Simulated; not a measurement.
**Geometry relaxation of CH10OSi2 (part 1 of 3)**

System: CH10OSi2.
Method: RKS PBE0-D4/def2-TZVP.

The geometry is a transition state displaced along its imaginary mode. The reaction was set up to form Si1–O7 and C2–H6 and to break Si1–C2 and H6–O7 (atoms counted from 1 in the order of the input); sticks are drawn by distance alone. Figures and captions count atoms from 1; the log counts them from 0 in places.

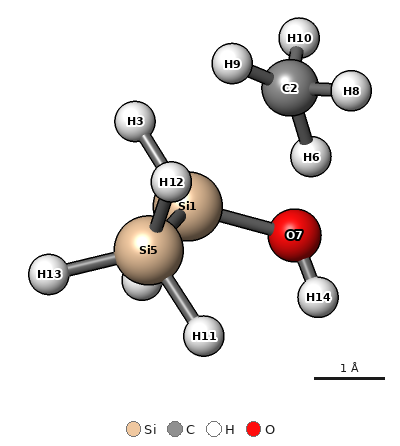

Figure 1. The input geometry (ball-and-stick view, seen at a tilt; atoms are numbered from 1 in the order of the input). Bond lengths as drawn: C–H 1.06 to 1.24 Å, H–O 0.96 Å, H–Si 1.48 to 1.54 Å, O–Si 1.74 Å and Si–Si 2.33 Å.

## Input
```yaml
crystal:
  periodic: [false, false, false]
  atoms:
    - {symbol: Si, position_ang: [-0.930801, -0.248124, -0.217312]}
    - {symbol: C, position_ang: [1.058357, -1.147771, 0.730884]}
    - {symbol: H, position_ang: [-0.915570, -1.608803, -0.934896]}
    - {symbol: H, position_ang: [-2.329736, 0.149846, -0.466222]}
    - {symbol: Si, position_ang: [0.218382, 1.457280, -1.321049]}
    - {symbol: H, position_ang: [0.081635, -0.692909, 1.349006]}
    - {symbol: O, position_ang: [-1.194284, -0.187145, 1.499089]}
    - {symbol: H, position_ang: [1.797054, -0.707078, 1.381219]}
    - {symbol: H, position_ang: [1.496966, -1.116473, -0.304836]}
    - {symbol: H, position_ang: [0.895049, -2.166025, 0.993927]}
    - {symbol: H, position_ang: [-0.005401, 2.673812, -0.486777]}
    - {symbol: H, position_ang: [1.693512, 1.264680, -1.464205]}
    - {symbol: H, position_ang: [-0.372004, 1.696551, -2.661552]}
    - {symbol: H, position_ang: [-1.493259, 0.632358, 1.902723]}
basis:
  gaussian: {orbitals: def2-TZVP}
hamiltonian: {xc: pbe0, dispersion: d4}
relax: {f_tol: 0.005, max_steps: 200}
```

Machine: 8 threads of Arm Neoverse V1, 23 GiB of memory available, shared host.

Launch command:
```bash
dft run in.yaml --threads 8 --pin off --events-out ev --progress --plain --max-ram 19148MiB
```

## Output
```
Functional definition: PBE0
  name "PBE0"
  cite "Adamo & Barone, J. Chem. Phys. 110, 6158 (1999) doi:10.1063/1.478522"
  cite "Perdew, Burke & Ernzerhof, Phys. Rev. Lett. 77, 3865 (1996) doi:10.1103/PhysRevLett.77.3865"
  parent pbe
  parameter a = 0.25
  parameter kappa = 0.804
  parameter beta = 0.06672455060314922
  exchange = (1 - a)*pbe_x(kappa = kappa, mu = beta*pi^2/3) + a*exact_x
  correlation = pbe_c(beta = beta)
1307 factors; their error is unknown
mean field evaluation 1: about -18984.7813 eV, gradient 6.3e1 eV
mean field evaluation 2: about -18978.4760 eV, gradient 8.3e1 eV
mean field evaluation 4: about -18992.2278 eV, gradient 4.4e0 eV
mean field evaluation 8: about -18992.2722 eV, gradient 2.6e-2 eV
mean field evaluation 16: about -18992.3367 eV, gradient 5.8e-5 eV
mean field -18992.33674570 eV, -697.9555019363 hartree, gradient 5.8e-5 eV, S^2 0.000000; 0 other end points of the search recorded, 0 dependent functions left out
the calculation of the forces begins
reference -18992.33678235 eV, -697.9555032832 hartree; 26, 26 occupied and 170, 170 virtual orbitals, 1307 factors
relax step   1: F+E_penalty+E_count = -18992.58399651 eV  Δ(F+E_penalty+E_count) = +0.000e0 eV  max|allowed force component| = 1.917e0 eV/Å  Δτ_max = 0.0000 Å  (27 SCF iters, accepted)
these checks for a lower state are left out or cut short: starts, cluster_reference, orbital_swaps, neighbouring_geometries, increment
1307 factors; their error is unknown
mean field -18993.10400039 eV, -697.9836980259 hartree, gradient 2.6e-5 eV, S^2 0.000000; 0 other end points of the search recorded, 0 dependent functions left out
[... from here on the field's lines of each further geometry are left out, up to the last ...]
relax step   2: F+E_penalty+E_count = -18993.34926815 eV  Δ(F+E_penalty+E_count) = -7.653e-1 eV  max|allowed force component| = 2.685e0 eV/Å  Δτ_max = 0.1914 Å  (28 SCF iters, accepted)
relax step   3: F+E_penalty+E_count = -18994.17081908 eV  Δ(F+E_penalty+E_count) = -8.216e-1 eV  max|allowed force component| = 1.865e0 eV/Å  Δτ_max = 0.1943 Å  (36 SCF iters, accepted)
relax step   4: F+E_penalty+E_count = -18994.49128332 eV  Δ(F+E_penalty+E_count) = -3.205e-1 eV  max|allowed force component| = 2.058e0 eV/Å  Δτ_max = 0.1946 Å  (30 SCF iters, accepted)
relax step   5: F+E_penalty+E_count = -18994.74629418 eV  Δ(F+E_penalty+E_count) = -2.550e-1 eV  max|allowed force component| = 8.830e-1 eV/Å  Δτ_max = 0.1933 Å  (28 SCF iters, accepted)
relax step   6: F+E_penalty+E_count = -18994.83647751 eV  Δ(F+E_penalty+E_count) = -9.018e-2 eV  max|allowed force component| = 3.288e-1 eV/Å  Δτ_max = 0.2000 Å  (30 SCF iters, accepted)
relax step   7: F+E_penalty+E_count = -18994.84829454 eV  Δ(F+E_penalty+E_count) = -1.182e-2 eV  max|allowed force component| = 4.428e-1 eV/Å  Δτ_max = 0.2000 Å  (29 SCF iters, accepted)
relax step   8: F+E_penalty+E_count = -18994.86679871 eV  Δ(F+E_penalty+E_count) = -1.850e-2 eV  max|allowed force component| = 2.289e-1 eV/Å  Δτ_max = 0.0697 Å  (29 SCF iters, accepted)
relax step   9: F+E_penalty+E_count = -18994.87184534 eV  Δ(F+E_penalty+E_count) = -5.047e-3 eV  max|allowed force component| = 1.009e-1 eV/Å  Δτ_max = 0.1118 Å  (28 SCF iters, accepted)
relax step  10: F+E_penalty+E_count = -18994.87431989 eV  Δ(F+E_penalty+E_count) = -2.475e-3 eV  max|allowed force component| = 1.060e-1 eV/Å  Δτ_max = 0.0358 Å  (28 SCF iters, accepted)
relax step  11: F+E_penalty+E_count = -18994.87498944 eV  Δ(F+E_penalty+E_count) = -6.695e-4 eV  max|allowed force component| = 9.155e-2 eV/Å  Δτ_max = 0.0471 Å  (30 SCF iters, accepted)
relax step  12: F+E_penalty+E_count = -18994.87633528 eV  Δ(F+E_penalty+E_count) = -1.346e-3 eV  max|allowed force component| = 3.089e-2 eV/Å  Δτ_max = 0.0463 Å  (28 SCF iters, accepted)
relax step  13: F+E_penalty+E_count = -18994.87686194 eV  Δ(F+E_penalty+E_count) = -5.267e-4 eV  max|allowed force component| = 5.531e-2 eV/Å  Δτ_max = 0.0441 Å  (30 SCF iters, accepted)
relax step  14: F+E_penalty+E_count = -18994.87720301 eV  Δ(F+E_penalty+E_count) = -3.411e-4 eV  max|allowed force component| = 4.789e-2 eV/Å  Δτ_max = 0.0296 Å  (29 SCF iters, accepted)
relax step  15: F+E_penalty+E_count = -18994.87759375 eV  Δ(F+E_penalty+E_count) = -3.907e-4 eV  max|allowed force component| = 5.802e-2 eV/Å  Δτ_max = 0.0550 Å  (29 SCF iters, accepted)
relax step  16: F+E_penalty+E_count = -18994.87775798 eV  Δ(F+E_penalty+E_count) = -1.642e-4 eV  max|allowed force component| = 7.350e-2 eV/Å  Δτ_max = 0.0419 Å  (29 SCF iters, accepted)
relax step  17: F+E_penalty+E_count = -18994.87783657 eV  Δ(F+E_penalty+E_count) = -7.858e-5 eV  max|allowed force component| = 9.395e-2 eV/Å  Δτ_max = 0.0463 Å  (29 SCF iters, accepted)
relax step  18: F+E_penalty+E_count = -18994.87815969 eV  Δ(F+E_penalty+E_count) = -3.231e-4 eV  max|allowed force component| = 6.573e-2 eV/Å  Δτ_max = 0.0213 Å  (29 SCF iters, accepted)
relax step  19: F+E_penalty+E_count = -18994.87844410 eV  Δ(F+E_penalty+E_count) = -2.844e-4 eV  max|allowed force component| = 2.110e-2 eV/Å  Δτ_max = 0.0183 Å  (29 SCF iters, accepted)
relax step  20: F+E_penalty+E_count = -18994.87868172 eV  Δ(F+E_penalty+E_count) = -2.376e-4 eV  max|allowed force component| = 2.076e-2 eV/Å  Δτ_max = 0.0350 Å  (28 SCF iters, accepted)
relax step  21: F+E_penalty+E_count = -18994.87640970 eV  Δ(F+E_penalty+E_count) = +2.272e-3 eV  max|allowed force component| = 2.561e-1 eV/Å  Δτ_max = 0.1316 Å  (28 SCF iters, rejected (line search))
relax step  22: F+E_penalty+E_count = -18994.87244752 eV  Δ(F+E_penalty+E_count) = +6.234e-3 eV  max|allowed force component| = 3.470e-1 eV/Å  Δτ_max = 0.0165 Å  (29 SCF iters, rejected (line search))
relax step  23: F+E_penalty+E_count = -18994.87874705 eV  Δ(F+E_penalty+E_count) = -6.533e-5 eV  max|allowed force component| = 3.366e-3 eV/Å  Δτ_max = 0.0080 Å  (31 SCF iters, accepted)
relax step  24: F+E_penalty+E_count = -18994.87904005 eV  Δ(F+E_penalty+E_count) = -2.930e-4 eV  max|allowed force component| = 1.170e-2 eV/Å  Δτ_max = 0.0509 Å  (29 SCF iters, accepted)
relax step  25: F+E_penalty+E_count = -18994.87528824 eV  Δ(F+E_penalty+E_count) = +3.752e-3 eV  max|allowed force component| = 2.767e-1 eV/Å  Δτ_max = 0.1463 Å  (29 SCF iters, rejected (line search))
relax step  26: F+E_penalty+E_count = -18994.84584017 eV  Δ(F+E_penalty+E_count) = +3.320e-2 eV  max|allowed force component| = 4.151e-1 eV/Å  Δτ_max = 0.0692 Å  (29 SCF iters, rejected (line search))
relax step  27: F+E_penalty+E_count = -18994.87921849 eV  Δ(F+E_penalty+E_count) = -1.784e-4 eV  max|allowed force component| = 9.171e-3 eV/Å  Δτ_max = 0.0346 Å  (29 SCF iters, accepted)
relax step  28: F+E_penalty+E_count = -18994.87935318 eV  Δ(F+E_penalty+E_count) = -1.347e-4 eV  max|allowed force component| = 3.778e-2 eV/Å  Δτ_max = 0.0451 Å  (29 SCF iters, accepted)
relax step  29: F+E_penalty+E_count = -18994.87949795 eV  Δ(F+E_penalty+E_count) = -1.448e-4 eV  max|allowed force component| = 3.908e-2 eV/Å  Δτ_max = 0.0214 Å  (29 SCF iters, accepted)
relax step  30: F+E_penalty+E_count = -18994.87966368 eV  Δ(F+E_penalty+E_count) = -1.657e-4 eV  max|allowed force component| = 4.138e-2 eV/Å  Δτ_max = 0.0321 Å  (28 SCF iters, accepted)
relax step  31: F+E_penalty+E_count = -18994.87976070 eV  Δ(F+E_penalty+E_count) = -9.702e-5 eV  max|allowed force component| = 4.014e-2 eV/Å  Δτ_max = 0.0231 Å  (30 SCF iters, accepted)
relax step  32: F+E_penalty+E_count = -18994.87983551 eV  Δ(F+E_penalty+E_count) = -7.481e-5 eV  max|allowed force component| = 3.887e-2 eV/Å  Δτ_max = 0.0350 Å  (28 SCF iters, accepted)
relax step  33: F+E_penalty+E_count = -18994.87916803 eV  Δ(F+E_penalty+E_count) = +6.675e-4 eV  max|allowed force component| = 9.594e-2 eV/Å  Δτ_max = 0.0690 Å  (29 SCF iters, rejected (line search))
relax step  34: F+E_penalty+E_count = -18994.87998752 eV  Δ(F+E_penalty+E_count) = -1.520e-4 eV  max|allowed force component| = 4.857e-3 eV/Å  Δτ_max = 0.0160 Å  (30 SCF iters, accepted)
relax step  35: F+E_penalty+E_count = -18994.88002437 eV  Δ(F+E_penalty+E_count) = -3.685e-5 eV  max|allowed force component| = 1.985e-3 eV/Å  Δτ_max = 0.0168 Å  (30 SCF iters, accepted)
relax step  36: F+E_penalty+E_count = -18994.88004126 eV  Δ(F+E_penalty+E_count) = -1.689e-5 eV  max|allowed force component| = 1.807e-2 eV/Å  Δτ_max = 0.0362 Å  (29 SCF iters, accepted)
relax step  37: F+E_penalty+E_count = -18994.88005861 eV  Δ(F+E_penalty+E_count) = -1.735e-5 eV  max|allowed force component| = 5.925e-3 eV/Å  Δτ_max = 0.0047 Å  (23 SCF iters, accepted)
the calculation of the forces begins
reference -18994.67344875 eV, -698.0413741896 hartree; 26, 26 occupied and 170, 170 virtual orbitals, 1307 factors
relax step  38: F+E_penalty+E_count = -18994.88006491 eV  Δ(F+E_penalty+E_count) = -6.302e-6 eV  max|allowed force component| = 1.420e-3 eV/Å  Δτ_max = 0.0064 Å  (31 SCF iters, accepted)
1307 factors; their error is unknown
mean field evaluation 288: about -18994.6734 eV, gradient 3.8e-2 eV
```

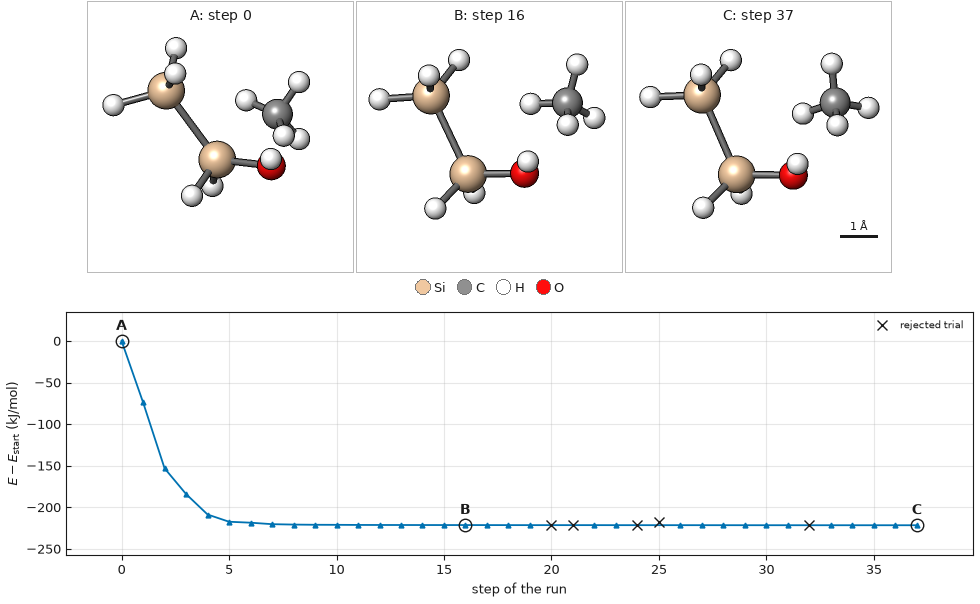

Figure 2. Frames of the relaxation (ball-and-stick view, seen at a tilt) above the curves, on which the letters mark them (the first geometry is step 0 here and step 1 in the log).

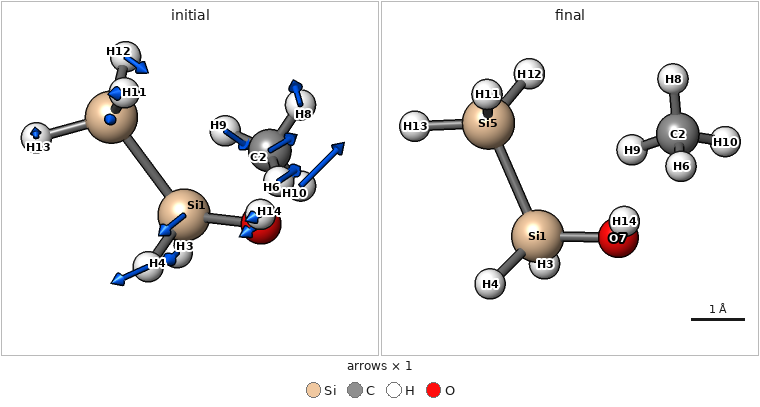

Figure 3. Before (left) and after (right) the relaxation, at one scale (ball-and-stick view, seen at a tilt). The blue arrows give the displacements, at true length. The atom that moves furthest after the best rigid fit is H10 (1.31 Å). By element the largest moves are H 1.31 Å, Si 0.84 Å, C 0.80 Å, O 0.56 Å. Distances before and after: C2–H6 1.242 → 1.090 Å, Si1–O7 1.738 → 1.655 Å, Si1–H3 1.538 → 1.484 Å, C2–H9 1.125 → 1.090 Å. Among the angles that change: H6–C2–H9 139.0° → 109.5°, H4–Si1–O7 90.8° → 111.0°, H6–C2–H8 95.1° → 109.7°. The energy falls by 221.5 kJ/mol in 37 geometry steps. Largest force component: 1.9 eV/Å at the start, 0.0014 eV/Å at the end. The line search rejected the trial steps at points 20, 21, 24, 25, 32 (counted from 0) and went back. (Atoms are counted from 1 in the order of the input.)

```
mean field -18994.67340922 eV, -698.0413727367 hartree, gradient 4.6e-5 eV, S^2 0.000000; 1 other end points of the search recorded, 0 dependent functions left out
the calculation of the forces begins
reference -18994.67344875 eV, -698.0413741896 hartree; 26, 26 occupied and 170, 170 virtual orbitals, 1307 factors
Total energy: -18994.88010444 eV, -698.0489686461 hartree
Atom 0 at    -1.643903     0.134958    -0.434019 Å, force    -0.000416     0.000022     0.000395 eV/Å
Atom 1 at     1.696858    -1.570195     0.983434 Å, force    -0.000091     0.001420     0.000665 eV/Å
Atom 2 at    -1.392082    -1.240343    -0.930131 Å, force     0.000218    -0.000063    -0.000202 eV/Å
Atom 3 at    -2.982618     0.577778    -0.924276 Å, force    -0.000029     0.000023     0.000128 eV/Å
Atom 4 at    -0.027965     1.628561    -1.251380 Å, force     0.000488     0.000060     0.000101 eV/Å
Atom 5 at     0.758308    -1.234847     1.424257 Å, force     0.000280     0.001047    -0.000001 eV/Å
Atom 6 at    -1.624773     0.020160     1.217363 Å, force     0.000411     0.000425    -0.001149 eV/Å
Atom 7 at     2.433200    -0.768196     1.034558 Å, force    -0.001294    -0.000900     0.000161 eV/Å
Atom 8 at     1.532816    -1.843245    -0.059105 Å, force     0.000585    -0.001150     0.000364 eV/Å
Atom 9 at     2.067119    -2.437808     1.529221 Å, force     0.000541    -0.000399    -0.000941 eV/Å
Atom 10 at    -0.243537     2.980635    -0.661713 Å, force     0.000009    -0.000557     0.000077 eV/Å
Atom 11 at     1.351350     1.187331    -0.913812 Å, force    -0.000120     0.000022    -0.000362 eV/Å
Atom 12 at    -0.148864     1.741957    -2.731345 Å, force    -0.000281     0.000126     0.000385 eV/Å
Atom 13 at    -1.776010     0.823454     1.716948 Å, force    -0.000302    -0.000076     0.000378 eV/Å
Dipole moment:    -0.077029     0.239743     0.060018 e Å
```

## Trajectory as extended XYZ (Å, eV, eV/Å), 34 of the 38 frames kept, from step=1 to step=38
```
14
Properties=species:S:1:pos:R:3:forces:R:3 step=1 energy=-18992.58400
Si   -0.9308   -0.2481   -0.2173   -0.9912  -0.4416  -0.3906
C     1.0584   -1.1478    0.7309    0.2253   0.3264   0.0492
H    -0.9156   -1.6088   -0.9349    0.0918   0.6703   0.6104
H    -2.3297    0.1498   -0.4662   -0.5123   0.3273  -0.5028
Si    0.2184    1.4573   -1.3210    0.1913   0.0446   0.3068
H     0.0816   -0.6929    1.3490    1.9175  -0.2968  -1.4879
O    -1.1943   -0.1871    1.4991   -0.5960   0.2617   0.1831
H     1.7971   -0.7071    1.3812    0.6549   0.0181   0.3416
H     1.4970   -1.1165   -0.3048   -0.9368   0.2343   1.0076
H     0.8950   -2.1660    0.9939    0.3393  -1.1798   0.1715
H    -0.0054    2.6738   -0.4868    0.0429   0.0813  -0.0650
H     1.6935    1.2647   -1.4642   -0.1084  -0.0070  -0.0070
H    -0.3720    1.6966   -2.6616   -0.0576  -0.0347  -0.0418
H    -1.4933    0.6324    1.9027   -0.2608  -0.0040  -0.1751
14
Properties=species:S:1:pos:R:3:forces:R:3 step=2 energy=-18993.34927
Si   -1.0466   -0.2366   -0.2546   -1.2086   0.5231   0.3945
C     1.1284   -1.1922    0.7654   -0.1322   0.3052   1.1165
H    -0.9641   -1.6050   -0.8607    0.0392   0.2913   0.3152
H    -2.4311    0.2381   -0.6024    0.0146  -0.0314  -0.1395
Si    0.2067    1.4670   -1.2605    0.1380  -0.0151   0.0138
H     0.1584   -0.6633    1.2705    2.6848  -1.1988  -1.2882
O    -1.1982   -0.1696    1.4723   -1.0725   0.4900  -0.4246
H     1.9239   -0.7285    1.3576    0.1937  -0.1293  -0.0523
H     1.4425   -1.1412   -0.2889   -0.4829   0.1613   0.4129
H     1.0479   -2.2395    1.0561    0.1017  -0.1265  -0.0430
H     0.0221    2.7323   -0.4869   -0.0348  -0.0786  -0.0066
H     1.6727    1.2436   -1.4183   -0.0757  -0.0374   0.0309
H    -0.3863    1.6660   -2.6101   -0.0030   0.0265  -0.0413
H    -1.5763    0.6290    1.8605   -0.1623  -0.1804  -0.2883
14
Properties=species:S:1:pos:R:3:forces:R:3 step=3 energy=-18994.17082
Si   -1.1674   -0.1758   -0.2599   -1.0096   0.6772   0.9034
C     1.2275   -1.2390    0.8116    0.4193   0.0134   0.5165
H    -0.9914   -1.5507   -0.7895   -0.0011   0.0641   0.2025
H    -2.5316    0.2894   -0.6785    0.0642  -0.0596  -0.1519
Si    0.2013    1.4661   -1.2458   -0.1064   0.0368  -0.0132
H     0.3317   -0.7110    1.1967    0.9275  -0.5842  -0.2723
O    -1.3012   -0.1267    1.4565    0.5916  -1.6235  -1.8653
H     2.0519   -0.7750    1.3647    0.1309  -0.2217  -0.1587
H     1.4166   -1.1393   -0.2611   -0.0816  -0.0070   0.2481
H     1.1494   -2.2984    1.0807    0.0492   0.1810  -0.0693
H     0.0225    2.7398   -0.4857   -0.0057  -0.0587  -0.0200
H     1.6612    1.2242   -1.4010   -0.0479  -0.0946   0.0694
H    -0.3855    1.6608   -2.6027    0.0420   0.0347  -0.0121
H    -1.6850    0.6360    1.8142   -0.9724   1.6421   0.6229
```

The PBE0-D4/def2-TZVP run behind this (14 atoms in its input) took 60 s on 8 threads of Arm Neoverse V1. The machine was shared, and the program was a development build.
